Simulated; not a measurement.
## Run report: ZrPt$_{3}$, geometry relaxation (part 1 of 2)

System: ZrPt$_{3}$ (4 atoms in the cell).
Method: DFT PBEsol, scalar-relativistic, plane waves, PAW, no spin polarisation.

The structure derives from an entry of the Crystallography Open Database. It belongs to a series of runs on one base structure; here: relaxed at 2 GPa. Figures and captions count atoms from 1; the log counts them from 0 in places.

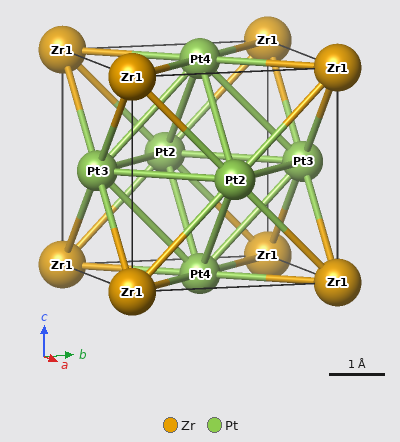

Fig. 1: The input geometry (ball-and-stick view of the cell of the calculation, seen slightly off an axis; atoms are numbered from 1 in the order of the input). An atom can appear more than once, as a periodic image.

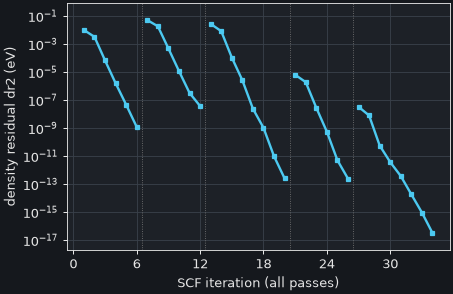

Fig. 2: Convergence of the self-consistent field: density residual dr2 against the SCF iteration. The dotted lines part the SCF passes of the relaxation: geometry steps, rejected trials and re-solves on a re-selected basis. The 5 passes take 6 to 8 iterations each, 34 in all.

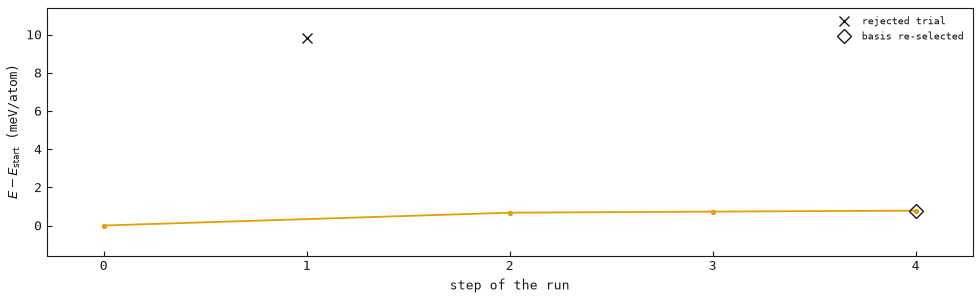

Fig. 3: Progress of the relaxation, step by step (the first geometry is step 0 here and step 1 in the log). No atom moves by more than 0.005 Å relative to the cell. The volume changes by −0.8 %, with a = b = c 3.997 → 3.987 Å (−0.3 %). Among the contacts that change: Zr1–Pt2 2.826 → 2.819 Å, Pt2–Pt3 2.826 → 2.819 Å. The space group stays Pm-3m (No. 221). Over 3 geometry steps the energy rises by 0.7 meV per atom. With the target pressure of 2 GPa, the enthalpy E + pV changes by −0.8 meV per atom. All forces vanish by symmetry, so only the cell relaxes. Pressure: 0.00 GPa at the start and 2.00 GPa at the end. The line search rejected the trial step at point 1 (counted from 0) and went back. A last SCF at the same geometry on a re-selected plane-wave basis shifts the energy by +0.0 meV per atom. (Atoms are counted from 1 in the order of the input.)

The input and output of the run follow.

## Input
```yaml
crystal:
  lattice:
    - [3.9971743013, 0.0, 0.0]
    - [0.0, 3.9971743013, 0.0]
    - [0.0, 0.0, 3.9971743013]
  atoms:
    - { symbol: Zr, position: [0.0, 0.0, 0.0] }
    - { symbol: Pt, position: [0.0, 0.5, 0.5] }
    - { symbol: Pt, position: [0.5, 0.0, 0.5] }
    - { symbol: Pt, position: [0.5, 0.5, 0.0] }
basis:
  ecutwfc: 420
kpoints:
  mp_grid: { grid: [10, 10, 10] }
hamiltonian:
  xc: pbesol
scf:
  occupations: { method: fermi_dirac, width: 0.15 }
output:
  forces: true
  stress: true
  eigenvalues: true
relax:
  adjacent_minimum: "off"
  f_tol: 0.001
  max_steps: 60
  cell: { stress_tol: 0.02, p_target: 2.0 }
```

Command:
```bash
dft run input.yaml --threads 1 --pin off --max-ram 3072MiB --backend cpu --events-out ev --progress --plain --runs-dir out
```

## The program's output
```
band count auto-derived: 41 (N_el = 66.0; filled up to band 33; 40 by the electrons, moments and atoms)
Engine: dft, aarch64-unknown-linux-gnu
Pseudopotentials: kind: paw
Pseudopotential: Zr, paw, valence charge 12, recommended cutoff 420 eV (normal), Zr.paw
Pseudopotential: Pt, paw, valence charge 18, recommended cutoff 420 eV (normal), Pt.paw
Functional definition: PBEsol
  exchange = pbesol_x
  correlation = pbesol_c
Crystal: 4 atoms, lattice volume = 63.864 Å³
Basis set: ecut = 420 eV, 1237 PW (Γ), exchange–correlation on 54×54×54 points (8 copies of the dense FFT grid, shifted against one another)
Bands: 41, of which v1, the nominal top of the filled ones, is band 33 counted from 1 (32 counted from 0)
Symmetry: 48 space group operations
Space group: Pm-3m (ITA 221), of the structure as read, at distance tolerance 4.0e-5 Å
k-points: 56 of 1000
Non-local potential: Zr, projectors of the file, l = 0: 3, l = 1: 2, l = 2: 2, l = 3: 2
Non-local potential: Pt, projectors of the file, l = 0: 3, l = 1: 2, l = 2: 2, l = 3: 1
PAW form: soft (Blöchl's): semilocal exchange-correlation on the pseudo side does not see the compensation charge
PAW frozen core: Zr, regenerated for the run's functional, and the local potential with it (the file was generated under x = pbe(κ = 0.804, μ = 0.2195149727645171), c = pbe(β = 0.06672455060314922))
PAW frozen core: Pt, regenerated for the run's functional, and the local potential with it (the file was generated under x = pbe(κ = 0.804, μ = 0.2195149727645171), c = pbe(β = 0.06672455060314922))
PAW one-centre angular grid: Zr, 590 points (default); XC on 64 Gauss nodes
PAW one-centre angular grid: Pt, 590 points (default); XC on 64 Gauss nodes
Initial density: superposition of atomic densities (neutral atoms: chi_scale 0, normalization atom), corrected by the library's trained network
Initial wavefunctions: pseudopotential atomic-orbital guess
Functional: x = pbesol(κ = 0.804, μ = 0.12345679012345678), c = pbesol(β = 0.046)
SCF iter   1: F=—  HF=-41284.341782 eV  |F-HF|=—  |Δ(HF+E_count)|=         —  Δρ=6.04e-3  dr2=1.04e-2  ethr=1.77e-3  ⟨swp⟩=5.3  Hψ=7692  notcnv=0
preconditioner: auto → Resta (q_TF=auto, 2.743 Å⁻¹)  ε∞=8.3  [insulator: Δε(μ)=0.440 eV  Ē_g=10.911 eV  σ=0.150 eV  W_gap=0.58  n_scr=26 (ndim 8)  ℏωp=29.4 eV  f_vac=0.000  D(μ)=0.45/eV (n_scr^D=0)  ε∞_Penn≈8.3]
SCF iter   2: F=—  HF=-41284.342267 eV  |F-HF|=—  |Δ(HF+E_count)|=   4.85e-4  Δρ=3.25e-3  dr2=3.37e-3  ethr=1.57e-5  ⟨swp⟩=2.1  Hψ=3442  notcnv=0
SCF iter   3: F=—  HF=-41284.341381 eV  |F-HF|=—  |Δ(HF+E_count)|=   8.86e-4  Δρ=2.96e-4  dr2=6.97e-5  ethr=5.11e-6  ⟨swp⟩=2.0  Hψ=3348  notcnv=0
SCF iter   4: F=—  HF=-41284.341421 eV  |F-HF|=—  |Δ(HF+E_count)|=   3.96e-5  Δρ=6.38e-5  dr2=1.65e-6  ethr=1.06e-7  ⟨swp⟩=1.9  Hψ=2721  notcnv=0
iter 5 did not close the SCF: its close was put off for the readings that it lacked (scf_convergence_deferred on its scf_iter line)
SCF iter   5: F=-41284.341421 eV  HF=-41284.341421 eV  |F-HF|=1.52e-8  |Δ(HF+E_count)|=   1.68e-7  Δρ=9.53e-6  dr2=4.77e-8  ethr=2.50e-9  ⟨swp⟩=2.4  Hψ=3418  notcnv=0
SCF iter   6: F=-41284.341421 eV  HF=-41284.341421 eV  |F-HF|=3.71e-10  |Δ(HF+E_count)|=   4.38e-9  Δρ=1.55e-6  dr2=1.23e-9  ethr=7.22e-11  ⟨swp⟩=2.6  Hψ=7781  notcnv=0
SCF 1 converged in 6 iterations: F = -41284.341421 eV  dr2 = 1.23e-9
  greatest PAW one-centre occupation: 1.000 electrons in one spin orbital (limit 2), on the Pt atom at site 3 (counted from 0), in its partial waves of l = 0
relax step   1: F+E_penalty+E_count = -41284.34142080 eV  Δ(F+E_penalty+E_count) = +0.000e0 eV  max|allowed force component| = 6.002e-29 eV/Å  Δτ_max = 0.0000 Å  P = +0.000 GPa  Ω = 63.864 Å³  (6 SCF iters, dr2 threshold 1.00e-7 eV, accepted)
Crystal: 4 atoms, lattice volume = 62.100 Å³
Basis set: ecut = 420 eV, 1213 PW (Γ), exchange–correlation on 54×54×54 points (8 copies of the dense FFT grid, shifted against one another)
Initial density: handed on by an earlier stage of this run
Initial wavefunctions: those handed on with the density
iter 1 solved again at ethr=8.83e-5 eV; its pass at ethr=3.10e-3 eV (dr2=5.83e-2 eV) is discarded
SCF iter   1: F=—  HF=-41284.311530 eV  |F-HF|=—  |Δ(HF+E_count)|=         —  Δρ=6.13e-3  dr2=5.32e-2  ethr=8.83e-5  ⟨swp⟩=1.0  Hψ=9503  notcnv=0
preconditioner: auto → Kerker (q_TF=auto, 2.756 Å⁻¹)  [metal: Δε(μ)=0.345 eV  Ē_g=11.087 eV  σ=0.150 eV  W_gap=0.44  n_scr=26 (ndim 8)  ℏωp=29.8 eV  f_vac=0.000  D(μ)=0.51/eV (n_scr^D=0)]
SCF iter   2: F=—  HF=-41284.305589 eV  |F-HF|=—  |Δ(HF+E_count)|=   5.94e-3  Δρ=3.50e-3  dr2=1.92e-2  ethr=8.06e-5  ⟨swp⟩=1.0  Hψ=2296  notcnv=0
SCF iter   3: F=—  HF=-41284.302142 eV  |F-HF|=—  |Δ(HF+E_count)|=   3.45e-3  Δρ=5.96e-4  dr2=4.98e-4  ethr=2.90e-5  ⟨swp⟩=1.3  Hψ=2330  notcnv=0
SCF iter   4: F=—  HF=-41284.302008 eV  |F-HF|=—  |Δ(HF+E_count)|=   1.34e-4  Δρ=1.35e-4  dr2=1.22e-5  ethr=7.54e-7  ⟨swp⟩=2.3  Hψ=3224  notcnv=0
SCF iter   5: F=—  HF=-41284.302046 eV  |F-HF|=—  |Δ(HF+E_count)|=   3.77e-5  Δρ=2.12e-5  dr2=3.34e-7  ethr=1.85e-8  ⟨swp⟩=1.9  Hψ=2794  notcnv=0
SCF iter   6: F=-41284.302046 eV  HF=-41284.302046 eV  |F-HF|=1.96e-8  |Δ(HF+E_count)|=   4.52e-8  Δρ=6.99e-6  dr2=3.85e-8  ethr=5.05e-10  ⟨swp⟩=2.6  Hψ=7747  notcnv=0
SCF 2 converged in 6 iterations: F = -41284.302046 eV  dr2 = 3.85e-8
relax step   2: F+E_penalty+E_count = -41284.30204578 eV  Δ(F+E_penalty+E_count) = +3.938e-2 eV  max|allowed force component| = 2.445e-29 eV/Å  Δτ_max = 0.0000 Å  P = +7.477 GPa  Ω = 62.100 Å³  energy of the carried Pulay correction = +6.763e-4 eV  (6 SCF iters, dr2 threshold 4.00e-7 eV, rejected (line search))
Crystal: 4 atoms, lattice volume = 63.383 Å³
iter 1 solved again at ethr=4.09e-5 eV; its pass at ethr=3.10e-3 eV (dr2=2.70e-2 eV) is discarded
SCF iter   1: F=—  HF=-41284.343929 eV  |F-HF|=—  |Δ(HF+E_count)|=         —  Δρ=4.43e-3  dr2=2.86e-2  ethr=4.09e-5  ⟨swp⟩=1.0  Hψ=9484  notcnv=0
preconditioner: auto → Resta (q_TF=auto, 2.747 Å⁻¹)  ε∞=8.2  [insulator: Δε(μ)=0.421 eV  Ē_g=10.986 eV  σ=0.150 eV  W_gap=0.58  n_scr=26 (ndim 8)  ℏωp=29.5 eV  f_vac=0.000  D(μ)=0.43/eV (n_scr^D=0)  ε∞_Penn≈8.2]
SCF iter   2: F=—  HF=-41284.340322 eV  |F-HF|=—  |Δ(HF+E_count)|=   3.61e-3  Δρ=2.33e-3  dr2=8.56e-3  ethr=4.09e-5  ⟨swp⟩=1.0  Hψ=2296  notcnv=0
SCF iter   3: F=—  HF=-41284.338726 eV  |F-HF|=—  |Δ(HF+E_count)|=   1.60e-3  Δρ=3.14e-4  dr2=1.13e-4  ethr=1.30e-5  ⟨swp⟩=1.4  Hψ=2350  notcnv=0
SCF iter   4: F=—  HF=-41284.338697 eV  |F-HF|=—  |Δ(HF+E_count)|=   2.89e-5  Δρ=6.84e-5  dr2=2.69e-6  ethr=1.71e-7  ⟨swp⟩=2.1  Hψ=3189  notcnv=0
SCF iter   5: F=—  HF=-41284.338737 eV  |F-HF|=—  |Δ(HF+E_count)|=   4.03e-5  Δρ=8.32e-6  dr2=2.50e-8  ethr=4.07e-9  ⟨swp⟩=1.9  Hψ=2820  notcnv=0
SCF iter   6: F=—  HF=-41284.338737 eV  |F-HF|=—  |Δ(HF+E_count)|=   4.64e-9  Δρ=1.68e-6  dr2=1.09e-9  ethr=3.78e-11  ⟨swp⟩=2.0  Hψ=3390  notcnv=0
SCF iter   7: F=—  HF=-41284.338737 eV  |F-HF|=—  |Δ(HF+E_count)|=  1.82e-10  Δρ=2.00e-7  dr2=1.00e-11  ethr=1.66e-12  ⟨swp⟩=2.5  Hψ=3743  notcnv=0
SCF iter   8: F=-41284.338737 eV  HF=-41284.338737 eV  |F-HF|=7.28e-12  |Δ(HF+E_count)|=  1.46e-11  Δρ=2.78e-8  dr2=2.64e-13  ethr=1.00e-12  ⟨swp⟩=4.6  Hψ=8175  notcnv=0
SCF 3 converged in 8 iterations: F = -41284.338737 eV  dr2 = 2.64e-13
relax step   3: F+E_penalty+E_count = -41284.33873693 eV  Δ(F+E_penalty+E_count) = +2.684e-3 eV  max|allowed force component| = 3.879e-29 eV/Å  Δτ_max = 0.0000 Å  P = +1.921 GPa  Ω = 63.383 Å³  energy of the carried Pulay correction = +1.827e-4 eV  (8 SCF iters, accepted)
Crystal: 4 atoms, lattice volume = 63.363 Å³
iter 1 solved again at ethr=9.30e-9 eV; its pass at ethr=3.10e-3 eV (dr2=6.14e-6 eV) is discarded
SCF iter   1: F=—  HF=-41284.338463 eV  |F-HF|=—  |Δ(HF+E_count)|=         —  Δρ=6.73e-5  dr2=6.61e-6  ethr=9.30e-9  ⟨swp⟩=2.4  Hψ=8134  notcnv=0
preconditioner: auto → Resta (q_TF=auto, 2.747 Å⁻¹)  ε∞=8.2  [insulator: Δε(μ)=0.398 eV  Ē_g=10.963 eV  σ=0.150 eV  W_gap=0.54  n_scr=26 (ndim 8)  ℏωp=29.5 eV  f_vac=0.000  D(μ)=0.46/eV (n_scr^D=0)  ε∞_Penn≈8.2]
SCF iter   2: F=—  HF=-41284.338505 eV  |F-HF|=—  |Δ(HF+E_count)|=   4.23e-5  Δρ=3.53e-5  dr2=1.97e-6  ethr=9.30e-9  ⟨swp⟩=1.0  Hψ=2296  notcnv=0
SCF iter   3: F=—  HF=-41284.338505 eV  |F-HF|=—  |Δ(HF+E_count)|=   3.62e-7  Δρ=4.92e-6  dr2=2.93e-8  ethr=2.98e-9  ⟨swp⟩=1.4  Hψ=2347  notcnv=0
iter 4 did not close the SCF: its close was put off for the readings that it lacked (scf_convergence_deferred on its scf_iter line)
SCF iter   4: F=-41284.338505 eV  HF=-41284.338505 eV  |F-HF|=2.76e-10  |Δ(HF+E_count)|=   7.69e-9  Δρ=1.04e-6  dr2=5.73e-10  ethr=4.45e-11  ⟨swp⟩=2.1  Hψ=3139  notcnv=0
iter 5 did not close the SCF: its close was put off for the readings that it lacked (scf_convergence_deferred on its scf_iter line)
SCF iter   5: F=-41284.338505 eV  HF=-41284.338505 eV  |F-HF|=2.91e-11  |Δ(HF+E_count)|=  5.09e-11  Δρ=1.21e-7  dr2=5.21e-12  ethr=1.00e-12  ⟨swp⟩=1.7  Hψ=2654  notcnv=0
SCF iter   6: F=-41284.338505 eV  HF=-41284.338505 eV  |F-HF|=7.28e-12  |Δ(HF+E_count)|=  1.46e-11  Δρ=2.54e-8  dr2=2.54e-13  ethr=1.00e-12  ⟨swp⟩=1.1  Hψ=4819  notcnv=0
SCF 4 converged in 6 iterations: F = -41284.338505 eV  dr2 = 2.54e-13
```

Cost: the PBEsol cell relaxation behind this (4 atoms in its input) needed 35 s on one thread of Arm Neoverse V2, with a peak memory of 0.41 GiB. The host was shared, and the program was a development build.
